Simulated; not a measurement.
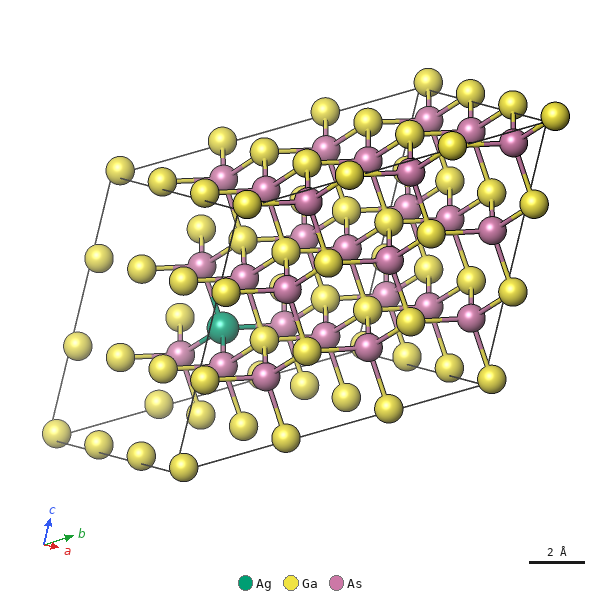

Ball-and-stick drawing of the structure, looking slightly off an axis. The frame is the supercell; atoms at its boundary are shown with their periodic copies. The host is GaAs, in a cell of 54 sites, and the cell carries a charge of -1.

Which defect is modelled here, and what are its neighbours?

Silver on a gallium site (a substitutional impurity). It is bonded to four As in a tetrahedral arrangement at about 2.5 Å.

Electronic-structure method: DFT LDA, scalar-relativistic, plane waves, PAW. Parameters: plane waves up to 420 eV, 2×2×2 k-mesh, Gaussian smearing of 0.02 eV, collinear spins.

Is a magnetic moment found?

No net moment in this solution; with an odd number of electrons that comes from partly filled bands.

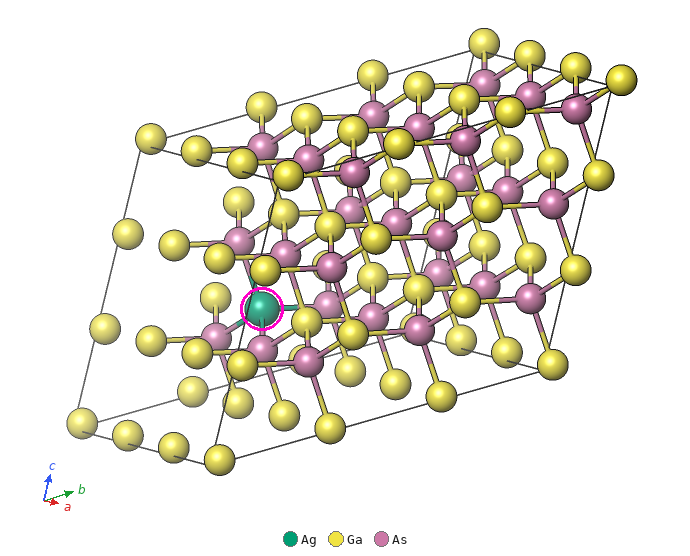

The same cell with a ring at the defect's site.

The atoms were relaxed in the host's cell with DFT LDA, scalar-relativistic, plane waves, PAW.

The LDA relaxation behind this (54 atoms in its input) took 7 min on 8 threads of AMD EPYC 9R45 (Zen 5), with a peak memory of 15 GiB. Command: `dft run input.yaml --threads 8 --pin off --max-ram 20480MiB --backend cpu --events-out ev --progress --plain --runs-dir out`. The machine was shared, and the program was a development build.
